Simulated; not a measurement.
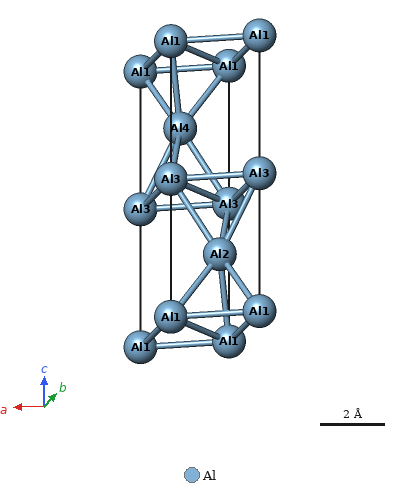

*The structure as given in the input (ball-and-stick view of the cell of the calculation, seen at an oblique angle; atoms are numbered from 1 in the order of the input). An atom can appear more than once, as a periodic image.*

Near neighbours in the periodic cell (some may lie outside the picture): Al has 12 Al at 2.84 to 2.85 Å.

# Run report: Al, single-point calculation

System: Al (P6₃/mmc, 4 atoms in the cell).
Method: DFT, PBEsol, plane waves, PAW, no spin polarisation.

The structure derives from a Materials Project entry. Figures and captions count atoms from 1; the log counts them from 0 in places.

Input file
```yaml
crystal:
  lattice:
    - [2.8362844922, 0.0, 0.0]
    - [-1.4181422461, 2.4562944226, 0.0]
    - [0.0, 0.0, 9.3221494526]
  atoms:
    - { symbol: Al, position: [0.0, 0.0, 0.0] }
    - { symbol: Al, position: [0.3333333333, 0.6666666667, 0.25] }
    - { symbol: Al, position: [0.0, 0.0, 0.5] }
    - { symbol: Al, position: [0.6666666667, 0.3333333333, 0.75] }
basis:
  ecutwfc: 420
  ecutrho_ratio: 4
kpoints:
  mp_grid: { grid: [12, 12, 4] }
hamiltonian:
  xc: pbesol
scf:
  occupations: { method: gaussian, width: 0.15 }
output:
  forces: true
  eigenvalues: true
  stress: true
```

Launch command:
```bash
dft run input.yaml --threads 2 --pin off --max-ram 5120MiB --backend cpu --events-out ev --progress --plain --runs-dir out
```

The program's output
```
Engine: dft, x86_64-unknown-linux-gnu
Pseudopotentials: kind: paw
Pseudopotential: Al, paw, valence charge 3, recommended cutoff 420 eV (normal), Al.paw
Functional definition: PBEsol
  exchange = pbesol_x
  correlation = pbesol_c
Crystal: 4 atoms, lattice volume = 64.945 Å³
Basis set: ecut = 420 eV, 1279 PW (Γ), exchange–correlation on 40×40×128 points (8 copies of the dense FFT grid, shifted against one another)
Bands: 10, of which v1, the nominal top of the filled ones, is band 6 counted from 1 (5 counted from 0)
Symmetry: 24 space group operations
Space group: P63/mmc (ITA 194), of the structure as read, at distance tolerance 4.0e-5 Å
k-points: 57 of 576
Non-local potential: Al, projectors of the file, l = 0: 2, l = 1: 2, l = 2: 1
PAW form: soft (Blöchl's): semilocal exchange-correlation on the pseudo side does not see the compensation charge
PAW frozen core: Al, regenerated for the run's functional, and the local potential with it (the file was generated under x = pbe(κ = 0.804, μ = 0.2195149727645171), c = pbe(β = 0.06672455060314922))
PAW one-centre angular grid: Al, 110 points (default); XC on 64 Gauss nodes
Initial density: superposition of atomic densities (neutral atoms: chi_scale 0, normalization atom), corrected by the library's trained network
Initial wavefunctions: pseudopotential atomic-orbital guess
Functional: x = pbesol(κ = 0.804, μ = 0.12345679012345678), c = pbesol(β = 0.046)
SCF iter   1: F=—  HF=-2098.142700 eV  |F-HF|=—  |Δ(HF+E_count)|=         —  Δρ=1.20e-3  dr2=1.16e-3  ethr=1.77e-3  ⟨swp⟩=7.0  Hψ=4780  notcnv=0
preconditioner: auto → none  [metal: Δε(μ)=0.044 eV  Ē_g=7.425 eV  σ=0.150 eV  W_gap=0.16  n_scr=6 (ndim 8)  ℏωp=16.0 eV  f_vac=0.000  D(μ)=1.84/eV (n_scr^D=6)  sad-step TF]
SCF iter   2: F=—  HF=-2098.142693 eV  |F-HF|=—  |Δ(HF+E_count)|=   7.52e-6  Δρ=7.00e-4  dr2=4.56e-4  ethr=9.65e-6  ⟨swp⟩=1.4  Hψ=1085  notcnv=0
SCF iter   3: F=—  HF=-2098.142612 eV  |F-HF|=—  |Δ(HF+E_count)|=   8.05e-5  Δρ=1.62e-4  dr2=5.47e-5  ethr=3.80e-6  ⟨swp⟩=2.0  Hψ=816  notcnv=0
SCF iter   4: F=—  HF=-2098.142547 eV  |F-HF|=—  |Δ(HF+E_count)|=   6.49e-5  Δρ=6.03e-5  dr2=2.84e-6  ethr=4.56e-7  ⟨swp⟩=2.1  Hψ=798  notcnv=0
SCF iter   5: F=—  HF=-2098.142547 eV  |F-HF|=—  |Δ(HF+E_count)|=   7.05e-7  Δρ=1.62e-5  dr2=2.60e-7  ethr=2.37e-8  ⟨swp⟩=1.3  Hψ=619  notcnv=0
SCF iter   6: F=-2098.142547 eV  HF=-2098.142547 eV  |F-HF|=5.44e-10  |Δ(HF+E_count)|=   3.95e-8  Δρ=1.09e-6  dr2=1.08e-9  ethr=8.33e-10  ⟨swp⟩=5.9  Hψ=2504  notcnv=0
SCF 1 converged in 6 iterations: F = -2098.142547 eV  dr2 = 1.08e-9
  greatest PAW one-centre occupation: 0.454 electrons in one spin orbital (limit 2), on the Al atom at site 2 (counted from 0), in its partial waves of l = 0
```

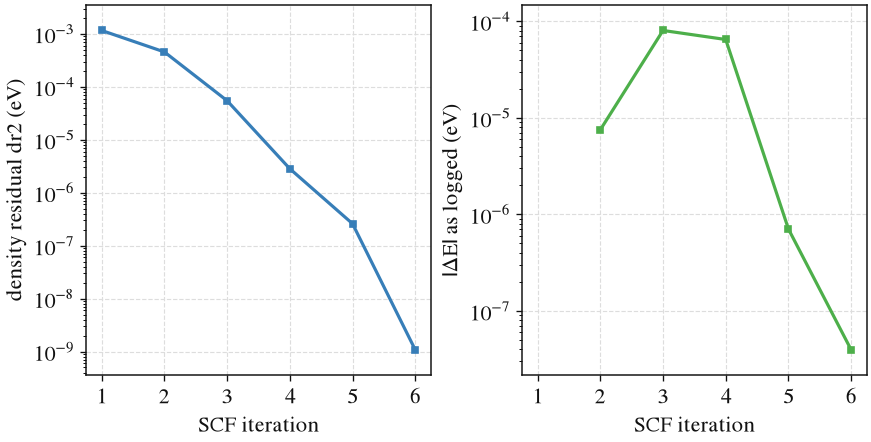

*Convergence of the self-consistent field: density residual dr2 and size of the energy change against the SCF iteration.*

The residual falls at every step.

```
SCF converged after 6 iterations
Free energy (F): -2098.142547 eV
Harris-Foulkes:  -2098.142547 eV  (|F-HF|=5.44e-10)
Internal energy: -2098.121870 eV  (E = F + TS)
E sigma→0 (E₀):  -2098.132208 eV
Entropy (-TS):   -0.020676 eV (-5.169 meV/atom)
Fermi energy:    8.032039 eV
--- Per-component energies (eV) ---
  E_band       = 43.109239
  E_kinetic    = 92.226184
  E_local      = 40.057083  (includes V_loc(G=0)·N_el)
  E_nonlocal   = 41.674412
  E_hartree    = 0.407745
  E_xc         = -158.007988
  E_vxc        = -117.130580  (∫ρ·V_xc dr)
  E_paw        = -1818.919328  (= ΣΔE_a)
  E_vpaw       = -14.533343  (= ΣTr[D̂ρ^β])
  E_aug_tail   = -0.000010  (compensation charges beyond the density's cutoff)
  E_ewald      = -295.636525
  E_core_change = 0.076556  (= ΣΔE_core)
  E_smearing   = -0.020676  (= −TS)
  E_closure    = -0.000000  (closes the sum)
  Σ components = -2098.142547   (vs F -2098.142547, Δ=0.00e0)
--- Forces (eV/Å), atoms counted from 1 ---
  atom   1  Al    -0.00000000    -0.00000000     0.00000000
  atom   2  Al    -0.00000000     0.00000000     0.00000000
  atom   3  Al     0.00000000     0.00000000     0.00000000
  atom   4  Al     0.00000000    -0.00000000     0.00000000
  max |Σ_I F_I| component: 2.31e-18 eV/Å
--- Stress (GPa, compression-positive) ---
        0.390563       0.000000       0.000000
        0.000000       0.390563       0.000000
        0.000000       0.000000      -0.824394
  P = ⅓ Tr σ = -0.0144 GPa (-0.144 kbar)
--- Band table (eV; the first three rows and the last of 57) ---
  k-point 0: bands = ["-3.1828", "-1.4929", "-1.4894", "3.3680", "3.5741", "11.3899", "11.4009", "18.8957", "18.8957", "19.0494"]
  k-point 1: bands = ["-3.0764", "-2.2287", "-0.5485", "1.9348", "5.1937", "9.1628", "13.7702", "18.6984", "18.9781", "18.9781"]
  k-point 2: bands = ["-2.7579", "-2.7579", "0.5952", "0.5952", "7.0916", "7.0916", "16.2463", "16.2463", "19.2170", "19.2170"]
  k-point 56: bands = ["5.0169", "5.0169", "5.1361", "5.1361", "5.2028", "5.2028", "7.8629", "7.8629", "8.5201", "8.5201"]
```

Results in brief

```tsv
quantity	value
outcome	converged
space group (tolerance 0.01 Å)	P6₃/mmc (194)
electrons treated	12
free energy	−2098.1425 eV
Fermi energy	8.032 eV
gap on the k-point mesh	none (metallic)
pressure	−0.01 GPa
largest force (length of the vector)	under 0.001 eV/Å
hardware	2 threads of Intel Xeon (Granite Rapids), 32 GiB of memory available, shared host
wall time	0.86 s (CPU time 1.5 s)
peak memory	0.38 GiB
```

Notes

Settings chosen away from the usual ones: basis.ecutrho_ratio set to 4.
